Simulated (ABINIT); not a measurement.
# Beyond one shot: GaP (F-43m), part 3 of 3

How far does self-consistency move the gap of GaP (F-43m)?

ABINIT 10.8.3; PBE and many-body steps on it, plane waves. Known limits of the many-body steps: not at the basis limit; no spin-orbit coupling; coarse k mesh.

So far. Step 11 (QSGW, cycle 3): Against the cycle before, the gap moves by +0.009 eV.

**14. QSGW, cycle 4**

This step: QSGW on PBE, plane waves, norm-conserving pseudopotentials.

run.abi

```
acell 3*1.0 Angstrom
rprim 
  0.000000000000 2.725250000000 2.725250000000
  2.725250000000 0.000000000000 2.725250000000
  2.725250000000 2.725250000000 0.000000000000
ntypat 2
znucl 31 15
natom 2
typat 1 2
xred 
  0.000000000000 0.000000000000 0.000000000000
  0.250000000000 0.250000000000 0.250000000000
pp_dirpath "pseudos"
pseudos "Ga.upf, P.upf"
ecut 45
ngkpt 4 4 4
nshiftk 1
shiftk 0 0 0
kptopt 1
chksymbreak 0
istwfk *1
occopt 1
irdwfk 1
optdriver 4
nband 78
gwcalctyp 28
ecutsigx 45
symsigma 0
nkptgw 8
kptgw 
  0.0000000000 0.0000000000 0.0000000000
  0.2500000000 0.0000000000 0.0000000000
  0.5000000000 0.0000000000 0.0000000000
  0.2500000000 0.2500000000 0.0000000000
  0.5000000000 0.2500000000 0.0000000000
  -0.2500000000 0.2500000000 0.0000000000
  0.5000000000 0.5000000000 0.0000000000
  -0.2500000000 0.5000000000 0.2500000000
bdgw 
  11 23
  11 23
  11 23
  11 23
  11 23
  11 23
  11 23
  11 23
ecuteps 5
irdscr 1
ppmodel 1
irdqps 1
rhoqpmix 0.3
indata_prefix "in"
outdata_prefix "out"
tmpdata_prefix "tmp"
```

The run is started by

```console
$ OMP_NUM_THREADS=1 mpirun -n 4 abinit run.abi > log
```

Numbers of over 12 decimals in the logs are rounded to 6 here.

Output:

```text
.Version 10.8.3 of ABINIT. v10.8.2 released Aug 2026.

 Symmetries : space group F-4 3 m (#216); Bravais cF (face-center cubic)
[... echo of the input left out ...]
== DATASET  1 ==================================================================
-   mpi_nproc: 4, omp_nthreads: 1 (-1 if OMP is not activated)

--- !DatasetInfo
iteration_state: {dtset: 1, }
dimensions: {natom: 2, nkpt: 8, mband: 78, nsppol: 1, nspinor: 1, nspden: 1, mpw: 3972, }
cutoff_energies: {ecut:  45.0, pawecutdg:  -1.0, }
[...]
.  kptgw no:  3; Maximum DeltaE = (   0.034  -0.034) for band index:  9
[...]
.  kptgw no:  7; Maximum DeltaE = (   0.035   0.000) for band index: 13
.  kptgw no:  8; Maximum DeltaE = (  -0.002  -0.000) for band index:  1

== END DATASET(S) ==============================================================
================================================================================

 -outvars: echo values of variables after computation  --------
           etotal      0.0000000000E+00
            nband          78
             nkpt           8
          spgroup         216
 [... the other variables as echoed above ...]

 Calculation completed.
```

The job ended after 91 s (4 MPI ranks of Intel Xeon Platinum 8559C (Emerald Rapids), shared host; peak memory 1.3 GiB).

Numbers from this step:

* quasiparticle gap on the mesh: 2.362 eV
* gap of the density functional on the mesh: 1.653 eV
* k of the valence top: 0, 0, 0
* k of the conduction bottom: 0.5, 0.5, 0
* least direct quasiparticle gap on the computed points: 2.945 eV

Against the cycle before, the gap moves by −0.009 eV.

**15. Screening, 4×4×4 mesh, 78 bands, screening to 136.1 eV**

This step: RPA screening on PBE, plane waves, norm-conserving pseudopotentials.

run.abi

```
acell 3*1.0 Angstrom
rprim 
  0.000000000000 2.725250000000 2.725250000000
  2.725250000000 0.000000000000 2.725250000000
  2.725250000000 2.725250000000 0.000000000000
ntypat 2
znucl 31 15
natom 2
typat 1 2
xred 
  0.000000000000 0.000000000000 0.000000000000
  0.250000000000 0.250000000000 0.250000000000
pp_dirpath "pseudos"
pseudos "Ga.upf, P.upf"
ecut 45
ngkpt 4 4 4
nshiftk 1
shiftk 0 0 0
kptopt 1
chksymbreak 0
istwfk *1
occopt 1
irdwfk 1
optdriver 3
nband 78
ecuteps 5
inclvkb 2
awtr 1
symchi 1
gwcalctyp 28
mbpt_sciss 1.054 eV
nqptdm 1
qptdm 
  0 0 0
indata_prefix "in"
outdata_prefix "out"
tmpdata_prefix "tmp"
```

Output:

```text
.Version 10.8.3 of ABINIT. v10.8.2 released Aug 2026.

 Symmetries : space group F-4 3 m (#216); Bravais cF (face-center cubic)
[... echo of the input left out ...]
== DATASET  1 ==================================================================
-   mpi_nproc: 4, omp_nthreads: 1 (-1 if OMP is not activated)

--- !DatasetInfo
iteration_state: {dtset: 1, }
dimensions: {natom: 2, nkpt: 8, mband: 78, nsppol: 1, nspinor: 1, nspden: 1, mpw: 3972, }
cutoff_energies: {ecut:  45.0, pawecutdg:  -1.0, }
[...]
[... chi0 elements left out ...]
 For q-point:  0.000010 0.000020 0.000030
  dielectric constant =  14.0512
  dielectric constant without local fields =  15.1477

  Average fulfillment of the sum rule on Im[epsilon] for q-point    1 :     39.50  [%]
[... wings left out ...]
== END DATASET(S) ==============================================================
================================================================================

 -outvars: echo values of variables after computation  --------
           etotal      0.0000000000E+00
            nband          78
             nkpt           8
          spgroup         216
 [... the other variables as echoed above ...]

 Calculation completed.
```

Run time: 4.4 s. Hardware: 4 MPI ranks; peak memory 0.58 GiB; 17 s of CPU time.

Numbers from this step:

| Item | Value |
| --- | --- |
| ε∞ with local fields, on this mesh, along the program's q direction | 14.05 |
| the same without local fields | 15.15 |
| plasma frequency | 29.76 eV |
| plane waves in the screening matrix | 137 |

This screening uses the functional's bands under a rigid shift, the mean opening of the cycle before.

**16. Screening, 4×4×4 mesh, 78 bands, screening to 136.1 eV**

This step: RPA screening on PBE from quasiparticle energies and orbitals, plane waves, norm-conserving pseudopotentials.

run.abi, as its differences from that of step 15:

```diff
@@ -29,7 +29,13 @@
 symchi 1
+irdqps 1
 gwcalctyp 28
-mbpt_sciss 1.054 eV
-nqptdm 1
+nqptdm 7
 qptdm 
-  0 0 0
+  0.2500000000 0.0000000000 0.0000000000
+  0.5000000000 0.0000000000 0.0000000000
+  0.2500000000 0.2500000000 0.0000000000
+  0.5000000000 0.2500000000 0.0000000000
+  -0.2500000000 0.2500000000 0.0000000000
+  0.5000000000 0.5000000000 0.0000000000
+  -0.2500000000 0.5000000000 0.2500000000
 indata_prefix "in"
```

mrgscr.stdin

```
2
merged
q0_SCR
out_SCR
1
```

The run is started by

```console
$ OMP_NUM_THREADS=1 mpirun -n 4 abinit run.abi > log; mrgscr < mrgscr.stdin
```

Output:

```text
.Version 10.8.3 of ABINIT. v10.8.2 released Aug 2026.

 Symmetries : space group F-4 3 m (#216); Bravais cF (face-center cubic)
[... echo of the input left out ...]
== DATASET  1 ==================================================================
-   mpi_nproc: 4, omp_nthreads: 1 (-1 if OMP is not activated)

--- !DatasetInfo
iteration_state: {dtset: 1, }
dimensions: {natom: 2, nkpt: 8, mband: 78, nsppol: 1, nspinor: 1, nspden: 1, mpw: 3972, }
cutoff_energies: {ecut:  45.0, pawecutdg:  -1.0, }
[...]
q-point number  1        q = ( 0.250000, 0.000000, 0.000000) [r.l.u.]
--------------------------------------------------------------------------------
[... chi0 elements left out ...]
  Average fulfillment of the sum rule on Im[epsilon] for q-point    2 :     47.80  [%]

--------------------------------------------------------------------------------
  q-point number  2        q = ( 0.500000, 0.000000, 0.000000) [r.l.u.]
--------------------------------------------------------------------------------
[... chi0 elements left out ...]
  Average fulfillment of the sum rule on Im[epsilon] for q-point    3 :     44.00  [%]

 [... 5 further q-points ...]
```

Wall time 15 s (4 MPI ranks); peak memory 0.76 GiB; 58 s of CPU time.

This step gave:

- plasma frequency: 29.76 eV
- plane waves in the screening matrix: 137

This screening reads the quasiparticle levels of the cycle before.

**17. QSGW, cycle 5**

This step: QSGW on PBE, plane waves, norm-conserving pseudopotentials.

run.abi, as its differences from that of step 16:

```diff
@@ -23,12 +23,10 @@
 irdwfk 1
-optdriver 3
+optdriver 4
 nband 78
-ecuteps 5
-inclvkb 2
-awtr 1
-symchi 1
-irdqps 1
 gwcalctyp 28
-nqptdm 7
-qptdm 
+ecutsigx 45
+symsigma 0
+nkptgw 8
+kptgw 
+  0.0000000000 0.0000000000 0.0000000000
   0.2500000000 0.0000000000 0.0000000000
@@ -40,2 +38,16 @@
   -0.2500000000 0.5000000000 0.2500000000
+bdgw 
+  11 23
+  11 23
+  11 23
+  11 23
+  11 23
+  11 23
+  11 23
+  11 23
+ecuteps 5
+irdscr 1
+ppmodel 1
+irdqps 1
+rhoqpmix 0.3
 indata_prefix "in"
```

The run is started by

```console
$ OMP_NUM_THREADS=1 mpirun -n 4 abinit run.abi > log
```

Output:

```text
.Version 10.8.3 of ABINIT. v10.8.2 released Aug 2026.

 Symmetries : space group F-4 3 m (#216); Bravais cF (face-center cubic)
[... echo of the input left out ...]
== DATASET  1 ==================================================================
-   mpi_nproc: 4, omp_nthreads: 1 (-1 if OMP is not activated)

--- !DatasetInfo
iteration_state: {dtset: 1, }
dimensions: {natom: 2, nkpt: 8, mband: 78, nsppol: 1, nspinor: 1, nspden: 1, mpw: 3972, }
cutoff_energies: {ecut:  45.0, pawecutdg:  -1.0, }
[...]
.  kptgw no:  3; Maximum DeltaE = (  -0.012   0.005) for band index:  8
[...]
.  kptgw no:  7; Maximum DeltaE = (  -0.005   0.000) for band index: 13
.  kptgw no:  8; Maximum DeltaE = (   0.001  -0.000) for band index:  2

== END DATASET(S) ==============================================================
================================================================================

 -outvars: echo values of variables after computation  --------
           etotal      0.0000000000E+00
            nband          78
             nkpt           8
          spgroup         216
 [... the other variables as echoed above ...]

 Calculation completed.
```

Elapsed: 91 s, on 4 MPI ranks; peak memory 1.3 GiB; 6.1 min of CPU time.

This step gave:

```yaml
quasiparticle_gap_on_the_mesh: 2.355 eV
gap_of_the_density_functional_on_the_mesh: 1.653 eV
k_of_the_valence_top: 0, 0, 0
k_of_the_conduction_bottom: 0.5, 0.5, 0
least_direct_quasiparticle_gap_on_the_computed_points: 2.939 eV
```

Against the cycle before, the gap moves by −0.007 eV.

**18. Side by side**

Times are wall times on 4 MPI ranks of Intel Xeon Platinum 8559C (Emerald Rapids), shared host, good to a factor of about two. A run's time includes the screening step that it read.

```
          run   mesh  bands  screening cutoff (eV)  DFT gap (eV)  gap on the mesh (eV)  direct (eV)  ε∞ used     time
         G0W0  4×4×4     78                  136.1         1.653                 2.174        2.680    18.11     22 s
QSGW, cycle 1  4×4×4     78                  136.1         1.653                 2.307        2.887    18.11  1.8 min
QSGW, cycle 2  4×4×4     78                  136.1         1.653                 2.362        2.949    14.24  1.9 min
QSGW, cycle 3  4×4×4     78                  136.1         1.653                 2.371        2.958    14.06  1.8 min
QSGW, cycle 4  4×4×4     78                  136.1         1.653                 2.362        2.945    14.01  1.9 min
QSGW, cycle 5  4×4×4     78                  136.1         1.653                 2.355        2.939    14.05  1.8 min
```

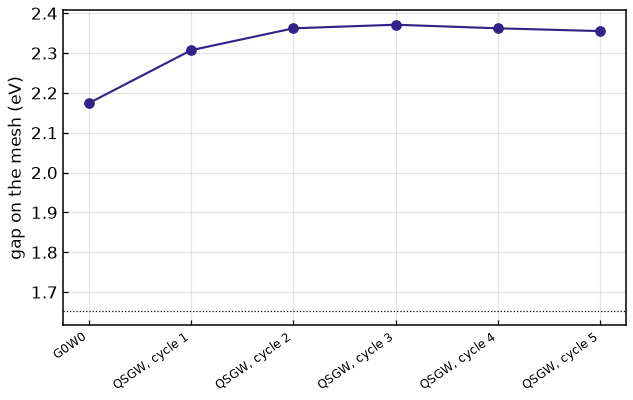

The gap through the cycles; the dotted line is the starting gap.

**19. Outcome**

```json
{"G0W0": "2.174 eV", "QSGW, cycle 1": "2.307 eV", "QSGW, cycle 2": "2.362 eV", "QSGW, cycle 3": "2.371 eV", "QSGW, cycle 4": "2.362 eV", "QSGW, cycle 5": "2.355 eV", "known limits": "not at the basis limit; no spin-orbit coupling; coarse k mesh"}
```

What this shows: Only the bands that the input lists are updated; the others, empty or deep, keep the functional's energies or take a rigid shift. QSGW ends at 2.35 eV, +0.18 eV from G0W0, after 5 cycles that took 9 min beside the first screening; the last moved the gap by 0.007 eV. Against experiment, by QSGW, cycle 5: the gap of 2.35 eV lies +0.10 eV from the measured 2.25 ± 0.04 eV (indirect, 300 K, on Si, 2020). These are gaps on the mesh, at modest bands and cutoff. The calculation has static nuclei and no excitons; a measured gap holds zero-point and thermal motion, which mostly lowers it. Bands and cutoff are finite, so the gap is not at the basis limit. The miss can reach some tenths of an eV and take either sign; the mesh is an error of its own. A denser mesh or path gives a starting gap of 1.59 eV: the GW mesh misses a band edge, so its gaps are not the fundamental one. The 4×4×4 mesh is coarse for this cell, which bears on the long-range parts of exchange and screening. In the updated screening the q = 0 part is built from Kohn-Sham bands under a rigid shift, the other q from the quasiparticle levels. The many-body steps are scalar-relativistic: spin-orbit coupling is not in them.

[Paths, hosts, dates, memory and timing lines, banners, echoed tables and standing remarks are left out of the program output.]

[Logs are printed without paths, hosts, clocks, repeated set-up lines and the standing remarks that a program may print on its own settings, such as how far it seeks lower states.]

[Runs of the session that timed out or met a known fault of the program may be left out.]

[Hosts, paths, dates, database ids (printed as entryN), source tags and the programs' standing remarks are cut or masked in the printed files.]

[G0W0 gaps are taken among the corrected bands and points alone; a level outside them can change the order at an edge.]

[Where the unnamed code stands beside ABINIT at settings called matched, ABINIT's density can come from a denser mesh and the files from another edition; pairs whose starting gaps differed by over 0.03 eV were left out, so agreement reads better than it is.]
